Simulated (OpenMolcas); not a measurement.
# Nd³⁺ among point charges: CASSCF levels and susceptibility

How does a field of 3 point charges split the states of Nd³⁺, and what χT follows?

Program: OpenMolcas 26.06. Level of theory: state-averaged CASSCF, spin-orbit coupling by RASSI with atomic mean-field integrals. These are calculated values, not measurements, unless marked.

## (1) Starting point

| Property | Result |
| --- | --- |
| Species | Nd³⁺ (neodymium, Z = 60, 57 electrons) |
| Basis | ANO-RCC-VDZP [7s6p4d2f1g], 68 functions |
| Scalar Hamiltonian | DKH2, point nucleus |
| Inactive shells | 1s 2s 2p 3s 3p 3d 4s 4p 4d 5s 5p |
| Active space | 3 electrons in 7 orbitals (4f) |
| Some configurations of this space | 4f3 |
| Orbitals | optimised for the highest spin of each parity, averaged over all roots |

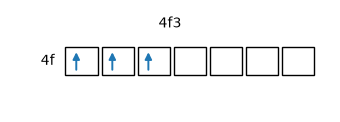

Occupation of the outer shells (arrows by Hund's rule).

The ion sits among 3 point charges of -2 e arranged as a planar triangle (D3h), 2.73 Å from the ion.

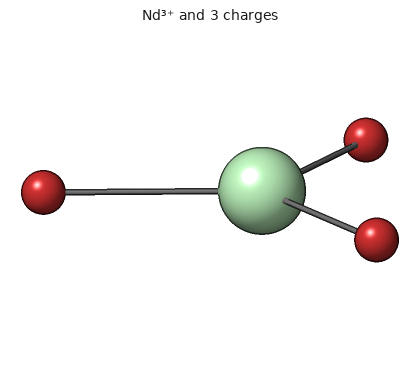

The ion and the point charges (red).

Each step is its own input file, run in one work folder so that later steps find the files of earlier ones. Labels, J, g values, rates, χT and fits are worked out afterwards by a script from the matrices that RASSI stores.

## (2) GATEWAY and SEWARD: basis and integrals

a.inp

```
&GATEWAY
Coord
1

Nd 0.0 0.0 0.0
Basis=ANO-RCC-VDZP
Group=NoSym
NoMove
AngMom=0.0 0.0 0.0
AMFI
XField
3 Angstrom 0
2.730000 0.000000 0.000000 -2.000000
-1.365000 2.364249 0.000000 -2.000000
-1.365000 -2.364249 0.000000 -2.000000
&SEWARD
```

The run is started by

```bash
> OMP_NUM_THREADS=1 MOLCAS_MEM=2252 MOLCAS_PROJECT=a pymolcas a.inp > a.log
```

The log of the run:

```text
Basis set label: ND.ANO-RCC...7S6P4D2F1G.

      Electronic valence basis set:
      ------------------
      Associated Effective Charge  60.000000 au
      Associated Actual Charge     60.000000 au
      Nuclear Model: Point charge

      Shell  nPrim  nBasis  Cartesian Spherical Contaminant
         s      25       7        X
         p      22       6        X
         d      15       4                 X
         f      11       2                 X
         g       4       1                 X
                  Relativistic Douglas-Kroll-Hess integrals:
                    - DKH order of Hamiltonian: 2
                    - DKH order of Properties : 0
                  Atomic mean-field integrals
```

## (3) Reference wave functions, quartets, 35 roots

a.inp

```
&RASSCF
FileOrb=start.orb
Symmetry=1
Spin=4
nActEl=3 0 0
Inactive=27
Ras2=7
CIRoot=35 35 1
SDav=35
CIMx=300
Iter=120 100
PrWF=0.3
OrbListing=Nothing
MaxOrb=0
>>> COPY $Project.JobIph JOB001
```

start.orb holds the contracted functions of the basis, ordered by shell, or the orbitals of the step before.

The log of the run, cut to the lines that bear on the results:

```text
[...]
      Number of active orbitals                  7
[...]
      Spin quantum number                      1.5
[...]
      Active orbitals                            7
[...]
      Number of CSFs                            35
      Number of root(s) required                35
[...]
      Convergence after 11 iterations
[...]
      Natural orbitals and occupation numbers for root  1
      sym 1:   0.251926   0.796142   0.682417   0.163854   0.259390   0.682417   0.163855
      Natural orbitals and occupation numbers for root  2
      sym 1:   0.034002   0.792828   0.583005   0.416995   0.386624   0.207172   0.579374
      Natural orbitals and occupation numbers for root  3
      sym 1:   0.366129   0.784105   0.592873   0.035905   0.597965   0.407127   0.215895
::    RASSCF root number  1 Total energy:  -9618.23191215
::    RASSCF root number  2 Total energy:  -9618.23176964
::    RASSCF root number  3 Total energy:  -9618.23176964
[...]
::    RASSCF root number 27 Total energy:  -9618.12554501
::    RASSCF root number 28 Total energy:  -9618.12553520
::    RASSCF root number 29 Total energy:  -9618.12551400
::    RASSCF root number 30 Total energy:  -9618.12551400
```

## (4) CASSCF: doublets, 112 roots

a.inp

```
&RASSCF
FileOrb=start.orb
Symmetry=1
Spin=2
nActEl=3 0 0
Inactive=27
Ras2=7
CIRoot=112 112 1
SDav=112
CIMx=300
Iter=120 100
PrWF=0.3
OrbListing=Nothing
MaxOrb=0
CIOnly
>>> COPY $Project.JobIph JOB002
```

The run is started by

```bash
> OMP_NUM_THREADS=1 MOLCAS_MEM=2252 MOLCAS_PROJECT=a pymolcas a.inp > a.log
```

The log of the run, cut to the lines that bear on the results:

```text
[...]
      Number of active orbitals                  7
[...]
      Spin quantum number                      0.5
[...]
      Active orbitals                            7
[...]
      Number of CSFs                           112
      Number of root(s) required               112
[...]
      Natural orbitals and occupation numbers for root  1
      sym 1:   0.384214   0.408605   0.442180   0.386747   0.467174   0.443907   0.467174
      Natural orbitals and occupation numbers for root  2
      sym 1:   0.384214   0.408605   0.443907   0.386747   0.467174   0.442180   0.467174
      Natural orbitals and occupation numbers for root  3
      sym 1:   0.394572   0.410365   0.456579   0.413076   0.434415   0.456579   0.434415
::    RASSCF root number  1 Total energy:  -9618.16520441
::    RASSCF root number  2 Total energy:  -9618.16520441
::    RASSCF root number  3 Total energy:  -9618.16504427
[...]
::    RASSCF root number 27 Total energy:  -9618.13316125
::    RASSCF root number 28 Total energy:  -9618.13191738
::    RASSCF root number 29 Total energy:  -9618.13191738
::    RASSCF root number 30 Total energy:  -9618.13038782
```

CIOnly: the orbitals of an earlier block are kept, and only the CI is solved.

## (5) RASSI: spin-orbit coupling between the states

a.inp

```
&RASSI
NrOfJobIphs=2 35 89
1 2 3 4 5 6 7 8 9 10 11 12 13 14 15 16 17 18 19 20 21 22 23 24 25 26 27
28 29 30 31 32 33 34 35
1 2 3 4 5 6 7 8 9 10 11 12 13 14 15 16 17 18 19 20 21 22 23 24 25 26 27
28 29 30 31 32 33 34 35 36 37 38 39 40 41 42 43 44 45 46 47 48 49 50 51
52 53 54 55 56 57 58 59 60 61 62 63 64 65 66 67 68 69 70 71 72 73 74 75
76 77 78 79 80 81 82 83 84 85 86 87 88 89
IphNames
JOB001
JOB002
EJob
SpinOrbit
DIPRint=1.0
SOCoupling=1000.0
Subsets=2
Property=9
'ANGMOM' 1 'ANGMOM' 2 'ANGMOM' 3 'MLTPL  1' 1 'MLTPL  1' 2 'MLTPL  1' 3
'AMFI' 1 'AMFI' 2 'AMFI' 3
SOProperty=3
'ANGMOM' 1 'ANGMOM' 2 'ANGMOM' 3
```

The log of the run, cut to the lines that bear on the results:

```text
SPIN-FREE ENERGIES:
  (Shifted by EMIN (a.u.) =      -9618.2319121515)
 SF State       Relative EMIN(au)   Rel lowest level(eV)    D:o, cm**(-1)      L_eff
     1             0.0000000000        0.0000000000              0.0000         6.0
     2             0.0001425088        0.0038778606             31.2771         6.0
     3             0.0001425088        0.0038778606             31.2771         6.0
     4             0.0005320674        0.0144782915            116.7753         6.0
     5             0.0005320674        0.0144782915            116.7753         6.0
     6             0.0010288632        0.0279967942            225.8094         6.0
     7             0.0011262198        0.0306460027            247.1767         6.0
     8             0.0016720835        0.0454997096            366.9799         6.0
     9             0.0016720835        0.0454997096            366.9799         6.0
    10             0.0022700949        0.0617724304            498.2283         6.0
[...]
Eigenvalues of complex Hamiltonian:
   -----------------------------------
  (Shifted by EMIN (a.u.) =      -9618.2319121515)
 SO State       Relative EMIN(au)   Rel lowest level(eV)    D:o, cm**(-1)     J-value
     1            -0.0168187043        0.0000000000              0.0000         4.5
     2            -0.0168187043        0.0000000000              0.0000         4.5
     3            -0.0164549291        0.0098988251             79.8394         4.3
     4            -0.0164549291        0.0098988251             79.8394         4.3
     5            -0.0158405213        0.0266177147            214.6863         3.8
     6            -0.0158405213        0.0266177147            214.6863         3.8
     7            -0.0151196552        0.0462334796            372.8982         3.1
     8            -0.0151196552        0.0462334796            372.8982         3.1
     9            -0.0142933134        0.0687193857            554.2592         1.7
    10            -0.0142933134        0.0687193857            554.2592         1.7
    11            -0.0076578314        0.2492800509           2010.5792         5.5
[...]
```

These steps took 32 s in all on 1 thread of Arm Neoverse V2, shared host.

States without spin-orbit coupling:

| state | degeneracy | E (cm-1) | free-ion L (%) |
| --- | --- | --- | --- |
| 4A1 | 1 | 0 | I (100) |
| 4E | 2 | 31 | I (100) |
| 4E | 2 | 117 | I (100) |
| 4A1 | 1 | 226 | I (100) |
| 4A2 | 1 | 247 | I (100) |
| 4E | 2 | 367 | I (100) |
| 4E | 2 | 498 | I (100) |
| quartet | 2 | 659 | I (100) |
| 4A1 | 1 | 14279 | F (99) |
| 4A2 | 1 | 14288 | F (99) |
| 2E | 2 | 14641 | H (100) |
| 2A2 | 1 | 14676 | H (100) |
| 2E | 2 | 14681 | H (100) |
| 2E | 2 | 14688 | H (100) |
| 2E | 2 | 14694 | H (100) |
| 2A1 | 1 | 14702 | H (100) |
| 2A2 | 1 | 14703 | H (100) |
| 4E | 2 | 14871 | F (99) |
| 4A1 | 1 | 14876 | S (100) |
| 4E | 2 | 15216 | F (100) |
| 4A2 | 1 | 15354 | F (100) |
| 2E | 2 | 19002 | G (100) |
| 2A2 | 1 | 19349 | G (100) |
| 2A1 | 1 | 19350 | G (100) |

With spin-orbit coupling:

| E (cm-1) | Degeneracy | Label | 2S+1 | J | abs mJ (%) | g |
| --- | --- | --- | --- | --- | --- | --- |
| 0.0 | 2 | E1/2 | 4 | 4.50 | 1/2 (100) | 0.79 3.62 3.62 |
| 79.8 | 2 | E3/2 | 4 | 4.50 | 3/2 (100) | 0.00 0.00 2.33 |
| 214.7 | 2 | E1/2 | 4 | 4.50 | 5/2 (100) | 0.22 0.22 3.80 |
| 372.9 | 2 | E1/2 | 4 | 4.50 | 7/2 (100) | 0.23 0.23 5.24 |
| 554.3 | 2 | E3/2 | 4 | 4.50 | 9/2 (100) | 0.00 0.00 6.67 |
| 2011 | 2 | E1/2 | 4 | 5.50 | 1/2 (100) | 0.96 5.74 5.74 |
| 2059 | 2 | E3/2 | 4 | 5.50 | 3/2 (100) | 0.00 0.00 2.88 |
| 2149 | 2 | E1/2 | 4 | 5.50 | 5/2 (100) | 0.23 0.23 4.82 |
| 2268 | 2 | E1/2 | 4 | 5.50 | 7/2 (100) | 0.24 0.24 6.78 |
| 2407 | 2 | E3/2 | 4 | 5.50 | 9/2 (100) | 0.00 0.00 8.73 |
| 2556 | 2 | E1/2 | 4 | 5.50 | 11/2 (100) | 0.00 0.00 10.70 |
| 4154 | 2 | E1/2 | 4 | 6.50 | 1/2 (100) | 1.09 7.71 7.71 |
| 4193 | 2 | E3/2 | 4 | 6.50 | 3/2 (100) | 0.00 0.00 3.27 |
| 4266 | 2 | E1/2 | 4 | 6.50 | 5/2 (100) | 0.52 0.52 5.45 |
| 4364 | 2 | E1/2 | 4 | 6.50 | 7/2 (100) | 0.53 0.53 7.68 |
| 4480 | 2 | E3/2 | 4 | 6.50 | 9/2 (100) | 0.00 0.00 9.93 |
| 4606 | 2 | E1/2 | 4 | 6.50 | 11/2 (100) | 0.00 0.00 12.17 |
| 4740 | 2 | E1/2 | 4 | 6.50 | 13/2 (100) | 0.00 0.00 14.44 |
| 6393 | 2 | E1/2 | 4 | 7.50 | 1/2 (100) | 1.17 9.57 9.57 |
| 6431 | 2 | E3/2 | 4 | 7.50 | 3/2 (100) | 0.00 0.00 3.51 |
| 6500 | 2 | E1/2 | 4 | 7.50 | 5/2 (99) | 1.47 1.47 5.80 |
| 6592 | 2 | E1/2 | 4 | 7.50 | 7/2 (99) | 1.48 1.48 8.19 |
| 6696 | 2 | E3/2 | 4 | 7.50 | 9/2 (100) | 0.00 0.00 10.69 |
| 6805 | 2 | E1/2 | 4 | 7.50 | 11/2 (100) | 0.00 0.00 13.12 |

The table of states holds 24 of 78 computed; the rest, higher up, is left out. Labels of spin-orbit levels are those of the rotation subgroup (D3 for D3h). Principal g values are given for doublets only; a zero marks a field direction without first-order Zeeman splitting.

Powder χT (cm³ K/mol): 0.87 at 2 K, 0.91 at 5 K, 0.98 at 10 K, 1.11 at 20 K, 1.38 at 50 K, 1.53 at 100 K, 1.59 at 150 K, 1.62 at 200 K, 1.65 at 250 K, 1.67 at 300 K.

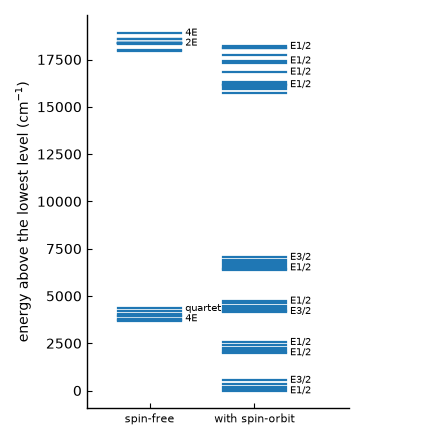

The states in the field without (left) and with (right) spin-orbit coupling.

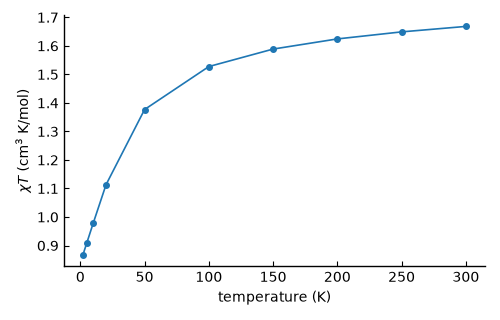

χT against temperature.

Stevens parameters of the J = 9/2 multiplet, 554 cm⁻¹ wide (cm⁻¹): B20 = 9.131e+00, B40 = -1.362e-02, B60 = 1.157e-04, B66 = -1.272e-03.

Orbitals of the lowest block (energies include the constant potential of the surroundings):

| shell | space | energy (hartree) | mean occupation | ⟨r²⟩ (bohr²) |
| --- | --- | --- | --- | --- |
| 1s | inactive | -1607.2865 | 2.000 | 0.000726 |
| 2s | inactive | -264.2481 | 2.000 | 0.0119 |
| 2p | inactive | -236.4124 | 6.000 | 0.00957 |
| 3s | inactive | -59.1333 | 2.000 | 0.0804 |
| 3p | inactive | -50.1091 | 6.000 | 0.0804 |
| 3d | inactive | -37.3927 | 10.000 | 0.0684 |
| 4s | inactive | -12.5326 | 2.000 | 0.415 |
| 4p | inactive | -9.4576 | 6.000 | 0.467 |
| 4d | inactive | -4.9178 | 10.000 | 0.576 |
| 4f | RAS2 |  | 3.000 | 1.10 |
| 5s | inactive | -1.7002 | 2.000 | 2.43 |
| 5p | inactive | -0.8274 | 6.000 | 3.13 |

## (6) What came out

| quantity | value |
| --- | --- |
| method | CASSCF |
| spin-free ground state | 4A1, 1-fold in its orbital part |
| first state of the same spin within the active space | 4E at 31.3 cm⁻¹ |
| lowest level | 2-fold E1/2, g = 0.79, 3.62, 3.62 |
| next level | 79.8 cm⁻¹ |
| χT at 300 K | 1.67 cm³ K/mol |
| effective moment at 300 K | 3.65 μB |

The spin-free ground state (4A1) comes to 100 % from free-ion I terms and keeps the highest spin of the shell. The doublets rest on orbitals optimised for another spin in at least one step, which raises them against the optimised states. Not all states of the active space went into the spin-orbit step. High states of lower spin are left out of the spin-orbit mixing, and CASSCF puts spin-flip levels too high. Point charges carry no covalency, so the field is a model and not that of real ligands.
